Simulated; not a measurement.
# How the lattice of Ta takes up heat

Ta (space group Im3̄m, No. 229), a = 3.319 Å. The phonons behind the curve were computed with PBE by linear response on a 4 × 4 × 4 mesh of wavevectors, at the computed lattice constants.

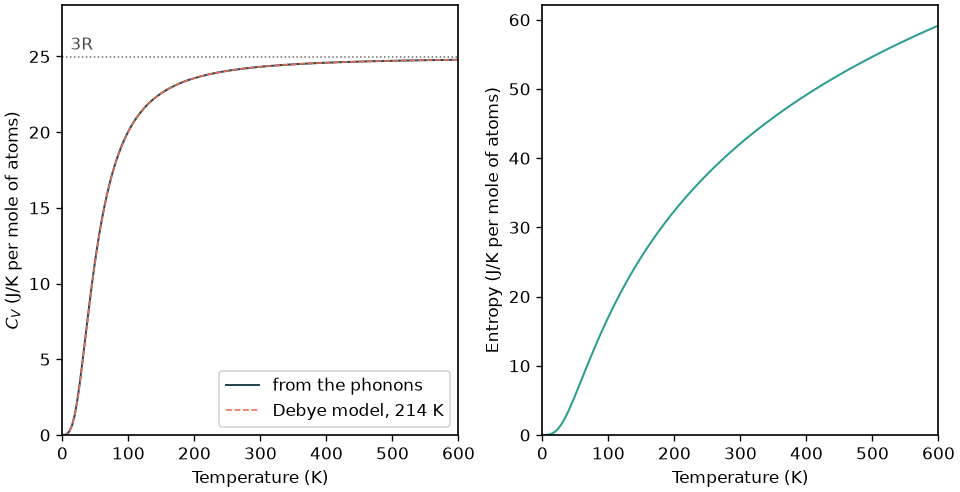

At 300 K the heat capacity is 24.3 J/K per mole of atoms, 97 % of the classical 3R = 24.9. Half of 3R is reached at 53 K and 90 % at 146 K. The highest phonon frequency is 162 cm⁻¹, which corresponds to 233 K: far below that temperature the stiffest modes are hardly excited. The dashed line is a Debye model with 214 K, taken from the second moment of the spectrum. It departs most near 34 K, where it is 0.1 J/K lower than the sum over the computed modes. The vibrational entropy at 300 K is 42.1 J/K per mole of atoms. All of this is harmonic, at constant volume.

The run (DFPT phonons, PBE, Ta, 1 atom, k-mesh 24×24×24, cutoff 420 eV, q-mesh 4×4×4) took 8.1 min on 4 threads of Arm Neoverse N1, shared host.
